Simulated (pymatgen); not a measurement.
# NaH seen with X-rays and with neutrons

NaH in the cubic space group Fm3̄m, with a = 4.880 Å. Both patterns were computed from this one structure by kinematic theory, for X-rays of 0.7749 Å and neutrons of 1 Å (nuclear scattering alone). The axis d doesn’t depend on the wavelength, so lines of the same planes stand at the same place.

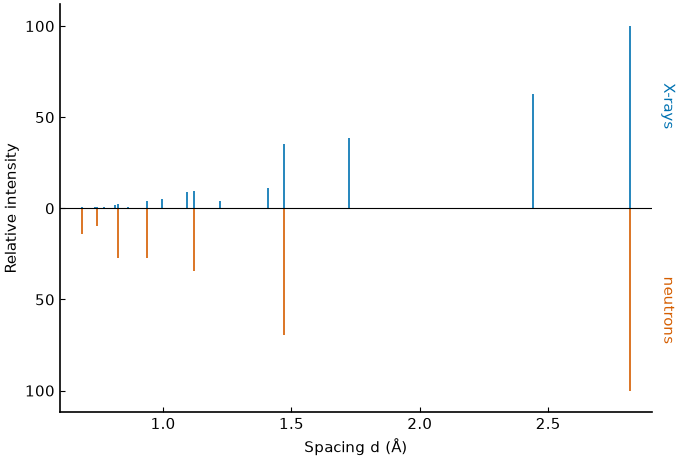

(111), at d = 2.817 Å, is the strongest line with both in the range shown. (311) goes from 36 % with X-rays to 69 % with neutrons. X-rays scatter from electrons, so Na with 11 of them outweighs H with 1, and the atoms' scattering falls off towards small d. Neutrons scatter from nuclei, without such a fall-off, and with scattering lengths that have nothing to do with the number of electrons: 3.6 fm for Na and −3.7 fm for H. The negative sign of H means a phase opposite to that of the other nuclei. The X-ray pattern was computed with B factors of 1.2 to 1.3 Å², the neutron pattern with B factors of 1.1 to 1.4 Å². Both patterns are scaled to their strongest line in the range shown; lines under about 0.5 % are missing.

What the underlying runs cost (pymatgen, NaH), all on 1 thread of Arm Neoverse V1, shared host:

| run | wall time |
| --- | --- |
| X-ray powder pattern | 1.5 s |
| neutron powder pattern | 1.5 s |
